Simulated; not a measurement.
# ZnHOF (Pnma): converging the G0W0 gap, part 2 of 2

How do accuracy and time trade against each other in G0W0 on ZnHOF (Pnma)?

G0W0 on PBE, plane waves, PAW; PAW set soft_1. Known limits of the many-body steps: not at the basis limit; d shell near the gap, gap tends to lie low; coarse k mesh.

So far. Step 4 (690 empty bands, screening to 160 eV): Against the run with 2×4×4 mesh, 320 empty bands, screening to 96 eV, PAW set soft_1 files, the gap moves by +0.07 eV.

## 5. Changing the k mesh: 2×4×2 mesh, 320 empty bands, screening to 96 eV, PAW set soft_1 files

A second mesh at equal bands and cutoff isolates the sampling error. Bands and cutoff differ from the step before, so it is read against an earlier run that matches them.

File input.yaml:

```yaml
crystal:
  lattice:
    - [10.228, 0.0, 0.0]
    - [0.0, 3.1125, 0.0]
    - [0.0, 0.0, 4.7165]
  atoms:
    - { symbol: Zn, position: [0.1282184739, 0.75, 0.524912331] }
    - { symbol: Zn, position: [0.3717815261, 0.25, 0.024912331] }
    - { symbol: Zn, position: [0.6282184739, 0.75, 0.975087669] }
    - { symbol: Zn, position: [0.8717815261, 0.25, 0.475087669] }
    - { symbol: H, position: [0.9141167078, 0.75, 0.9037693427] }
    - { symbol: H, position: [0.5858832922, 0.25, 0.4037693427] }
    - { symbol: H, position: [0.4141167078, 0.75, 0.5962306573] }
    - { symbol: H, position: [0.0858832922, 0.25, 0.0962306573] }
    - { symbol: O, position: [0.4418459365, 0.75, 0.795157278] }
    - { symbol: O, position: [0.0581540635, 0.25, 0.295157278] }
    - { symbol: O, position: [0.9418459365, 0.75, 0.704842722] }
    - { symbol: O, position: [0.5581540635, 0.25, 0.204842722] }
    - { symbol: F, position: [0.1935687898, 0.25, 0.8019459431] }
    - { symbol: F, position: [0.3064312102, 0.75, 0.3019459431] }
    - { symbol: F, position: [0.6935687898, 0.25, 0.6980540569] }
    - { symbol: F, position: [0.8064312102, 0.75, 0.1980540569] }
kpoints:
  mp_grid: { grid: [2, 4, 2] }
hamiltonian:
  xc: pbe
  pseudopotentials: { kind: paw, paw: { folder: soft_1 } }
scf:
  occupations: { method: fixed }
gw:
  n_empty_bands: 320
  ecut_chi: 96
  qp_bands: [v4, c4]
  qp_kpoints: band_edges
  screening: { model: contour_deformation }
```

Run with:

```sh
$ dft run input.yaml --threads 2 --pin off --max-ram 92160MiB --backend cuda --events-out ev --progress --plain --runs-dir out --devices 1 --max-vram 13GiB
```

Numbers of over 12 decimals in the logs are rounded to 6 here.

The program printed:

```text
GPUs: using 1 of 1 available (devices: 1).
[...]
GPU FFT provider: cuFFT
GPU libraries: cuBLAS 13.8.2, cuFFT 12.4.0, cuSOLVER 12.3.4
Crystal: 16 atoms, lattice volume = 150.148 Å³
Basis set: ecut = 420 eV, 2935 PW (Γ)
Bands: 68, of which v1, the nominal top of the filled ones, is band 52 counted from 1 (51 counted from 0)
Symmetry: 8 space group operations
[...]
k-points: 12 of 16
[...]
0    56     12.1431   -10.3579    -4.1673   -16.1192  0.8227    13.7690    13.7371  root
[...]
11    53     11.9618   -11.3199    -4.2256   -17.3100  0.8221    13.7663    13.7263  root
    11    54     11.9618   -11.3199    -4.2256   -17.3100  0.8221    13.7663    13.7263  root
    11    55     11.9618   -11.3199    -4.2256   -17.3100  0.8221    13.7663    13.7263  root
    11    56     11.9618   -11.3199    -4.2256   -17.3100  0.8221    13.7663    13.7263  root
[key lines of the parts left out:]
SCF converged after 11 iterations
Free energy (F): -18847.359979 eV
Fermi energy:    4.681566 eV
```

Run time: 15 s. Hardware: 1 × NVIDIA H100 80GB HBM3 (shared by 6 runs) with 2 threads of AMD EPYC 7R13 (Zen 3), shared host; peak memory 1.5 GiB.

Numbers from this step:

| Quantity | Value |
| --- | --- |
| bands summed | 372 |
| RPA ε∞ on this mesh (eigenvalues) | 2.751, 2.906, 2.971 |
| plane waves in the screening matrix | 335 |
| G0W0 gap on the mesh | 5.233 eV |
| k of the valence top | 0, 0, 0 |
| k of the conduction bottom | 0, 0, 0 |
| starting gap on the mesh | 2.727 eV |
| least direct G0W0 gap on the computed points | 5.233 eV |

Against the run with 2×4×4 mesh, 320 empty bands, screening to 96 eV, PAW set soft_1 files, the gap moves by −0.004 eV.

## 6. Changing the frequency model: 2×4×4 mesh, 320 empty bands, screening to 96 eV, plasmon pole, PAW set soft_1 files

A plasmon pole stands in for the full frequency dependence of the screening; this run shows what that costs in accuracy.

input.yaml: that of step 5 with these lines changed.

```diff
@@ -23,3 +23,3 @@
 kpoints:
-  mp_grid: { grid: [2, 4, 2] }
+  mp_grid: { grid: [2, 4, 4] }
 hamiltonian:
@@ -34,2 +34,2 @@
   qp_kpoints: band_edges
-  screening: { model: contour_deformation }
+  screening: { model: godby_needs }
```

The program printed:

```text
GPUs: using 1 of 1 available (devices: 1).
[...]
GPU FFT provider: cuFFT
GPU libraries: cuBLAS 13.8.2, cuFFT 12.4.0, cuSOLVER 12.3.4
Crystal: 16 atoms, lattice volume = 150.148 Å³
Basis set: ecut = 420 eV, 2935 PW (Γ)
Bands: 68, of which v1, the nominal top of the filled ones, is band 52 counted from 1 (51 counted from 0)
Symmetry: 8 space group operations
[...]
k-points: 18 of 32
[...]
0    56     12.1429   -10.3577    -4.0793   -16.1192  0.8472    13.8362    13.8251  root
[...]
17    53     11.9615   -11.3272    -4.1216   -17.3098  0.8432    13.8317    13.8225  root
    17    54     11.9615   -11.3272    -4.1216   -17.3098  0.8432    13.8317    13.8225  root
    17    55     11.9615   -11.3272    -4.1216   -17.3098  0.8432    13.8317    13.8225  root
    17    56     11.9615   -11.3272    -4.1216   -17.3098  0.8432    13.8317    13.8225  root
[key lines of the parts left out:]
SCF converged after 11 iterations
Free energy (F): -18847.363648 eV
Fermi energy:    4.682211 eV
```

The job ended after 28 s (1 × NVIDIA H100 80GB HBM3 (shared by 6 runs) with 2 threads; peak memory 1.9 GiB).

This step gave:

```yaml
bands_summed: 372
plasmon_pole_fit_frequency: 30.90 eV
rpa_eps_infinity_on_this_mesh_eigenvalues: 2.724, 2.899, 2.952
plane_waves_in_the_screening_matrix: 335
g0w0_gap_on_the_mesh: 5.261 eV
k_of_the_valence_top: 0, 0, 0
k_of_the_conduction_bottom: 0, 0, 0
starting_gap_on_the_mesh: 2.726 eV
least_direct_g0w0_gap_on_the_computed_points: 5.261 eV
```

Against the run with 2×4×4 mesh, 320 empty bands, screening to 96 eV, PAW set soft_1 files, the gap moves by +0.02 eV.

## 7. Changing the files: 2×4×4 mesh, 320 empty bands, screening to 96 eV, hard PAW files

Other atomic data (hard PAW) test the pseudisation: the cutoff goes from 420 to 1050 eV and the valence electrons from 104 to 136, which opens shells that were frozen.

This step: G0W0 on PBE, plane waves, PAW.

input.yaml: that of step 6 with these lines changed.

```diff
@@ -26,3 +26,3 @@
   xc: pbe
-  pseudopotentials: { kind: paw, paw: { folder: soft_1 } }
+  pseudopotentials: { kind: paw, source: dft }
 scf:
@@ -34,2 +34,2 @@
   qp_kpoints: band_edges
-  screening: { model: godby_needs }
+  screening: { model: contour_deformation }
```

The program printed:

```text
GPUs: using 1 of 1 available (devices: 1).
[...]
GPU FFT provider: cuFFT
GPU libraries: cuBLAS 13.8.2, cuFFT 12.4.0, cuSOLVER 12.3.4
Crystal: 16 atoms, lattice volume = 150.148 Å³
Basis set: ecut = 1050 eV, 11615 PW (Γ)
Bands: 84, of which v1, the nominal top of the filled ones, is band 68 counted from 1 (67 counted from 0)
Symmetry: 8 space group operations
[...]
k-points: 18 of 32
[...]
0    72     13.3158   -10.2801    -4.1691   -16.0237  0.8243    14.9213    14.8903  root
[...]
17    69     13.1362   -11.2740    -4.2233   -17.2395  0.8231    14.9153    14.8783  root
    17    70     13.1362   -11.2740    -4.2233   -17.2395  0.8231    14.9153    14.8783  root
    17    71     13.1362   -11.2740    -4.2233   -17.2395  0.8231    14.9153    14.8783  root
    17    72     13.1362   -11.2740    -4.2233   -17.2395  0.8231    14.9153    14.8783  root
[key lines of the parts left out:]
SCF converged after 11 iterations
Free energy (F): -35503.837619 eV
Fermi energy:    5.831576 eV
```

Run time: 38 s. Hardware: 1 × NVIDIA H100 80GB HBM3 (shared by 6 runs) with 2 threads; peak memory 3 GiB; 60 s of CPU time.

This step gave:

* bands summed: 388
* RPA ε∞ on this mesh (eigenvalues): 2.723, 2.898, 2.952
* plane waves in the screening matrix: 335
* G0W0 gap on the mesh: 5.204 eV
* k of the valence top: 0, 0, 0
* k of the conduction bottom: 0, 0, 0
* starting gap on the mesh: 2.742 eV
* least direct G0W0 gap on the computed points: 5.204 eV

Against the run with 2×4×4 mesh, 320 empty bands, screening to 96 eV, PAW set soft_1 files, the gap moves by −0.03 eV.

## 8. The runs together

Times are wall times on 1 × NVIDIA H100 80GB HBM3 (shared by 6 runs) with 2 threads of AMD EPYC 7R13 (Zen 3), shared host, good to a factor of about two.

| mesh | files | frequency | bands summed | cutoff (eV) | start (eV) | G0W0 (eV) | time | host memory (GiB) |
| --- | --- | --- | --- | --- | --- | --- | --- | --- |
| 2×4×4 | PAW set soft_1 | contour deformation | 165 | 48 | 2.726 | 5.574 | 12 s | 1.3 |
| 2×4×4 | PAW set soft_1 | contour deformation | 372 | 96 | 2.726 | 5.238 | 19 s | 1.8 |
| 2×4×4 | PAW set soft_1 | contour deformation | 742 | 160 | 2.726 | 5.310 | 48 s | 3.2 |
| 2×4×2 | PAW set soft_1 | contour deformation | 372 | 96 | 2.727 | 5.233 | 15 s | 1.5 |
| 2×4×4 | PAW set soft_1 | plasmon pole | 372 | 96 | 2.726 | 5.261 | 28 s | 1.9 |
| 2×4×4 | hard PAW | contour deformation | 388 | 96 | 2.742 | 5.204 | 38 s | 3.0 |

How the two edges are built up, in eV (the quasiparticle level is the starting level plus Σx plus Σc less Vxc):

| run | edge | start | Σx | Σc | Vxc | Z | QP |
| --- | --- | --- | --- | --- | --- | --- | --- |
| 165 bands | valence top | 4.68 | -33.40 | 5.17 | -26.58 | 0.79 | 3.03 |
| 165 bands | conduction bottom | 7.41 | -9.54 | -3.36 | -14.09 | 0.85 | 8.60 |
| 372 bands | valence top | 4.68 | -33.40 | 5.34 | -26.58 | 0.78 | 3.19 |
| 372 bands | conduction bottom | 7.41 | -9.54 | -3.53 | -14.09 | 0.85 | 8.43 |
| 742 bands | valence top | 4.68 | -33.40 | 5.21 | -26.58 | 0.78 | 3.07 |
| 742 bands | conduction bottom | 7.41 | -9.54 | -3.58 | -14.09 | 0.85 | 8.38 |

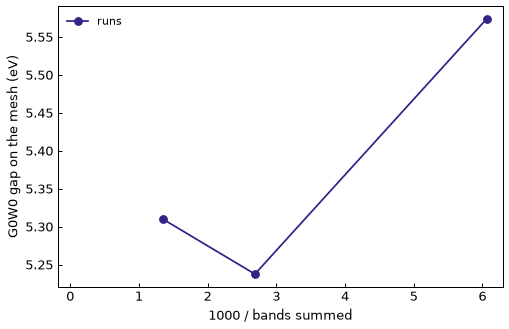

The gap against one over the number of bands.

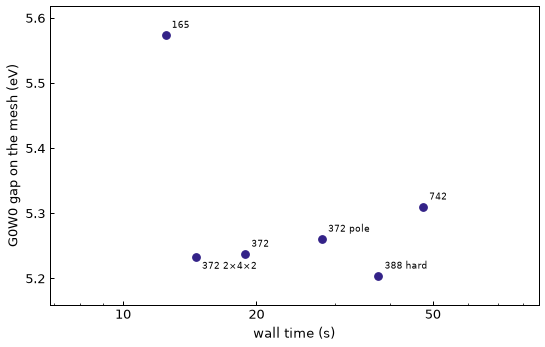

Result against wall time.

## 9. Summary of results

- 165 bands, 48 eV: 5.574 eV
- 372 bands, 96 eV: 5.238 eV
- 742 bands, 160 eV: 5.310 eV
- mesh and start: 2×4×4, PBE

In words: From 165 to 742 bands the gap moves by −0.26 eV while the time grows 3.8-fold. Σc changes by +0.04 eV at the valence top and −0.22 eV at the conduction bottom, so the conduction edge carries most of the change. The gap turns back along the series, so no limit is drawn from it. On the 2×4×2 mesh in place of 2×4×4 the gap differs by −0.004 eV, of which +0.001 eV is already in the start. The plasmon-pole model gives +0.02 eV against contour deformation, 1 % of the correction, and saved no time in this program. Hard PAW files move the gap by −0.03 eV at equal bands and cutoff, +0.02 eV of it in the start. The 2×4×4 mesh is coarse for this cell (its supercell is 12 Å along the shortest edge). The RPA ε∞ on it, from the PBE start, is 2.71, 2.89 and 2.94; such meshes misread the long-range screening, most where the gap is narrow. A d shell, filled or nearly so, lies near the gap. One-shot GW converges very slowly in bands there, not always from below, and on a semilocal start the gap tends to come out low; starts rich in exact exchange can overshoot instead.

[Paths, hosts, dates, memory and timing lines, banners, echoed tables and standing remarks are left out of the program output.]

[Logs are printed without paths, hosts, clocks, repeated set-up lines and the standing remarks that a program may print on its own settings, such as how far it seeks lower states.]

[Runs of the session that timed out or met a known fault of the program may be left out.]

[Cells called generated may have been cut or substituted from an entry of the Crystallography Open Database or the Materials Project.]

[Hosts, paths, dates, database ids (printed as entryN), source tags and the programs' standing remarks are cut or masked in the printed files.]
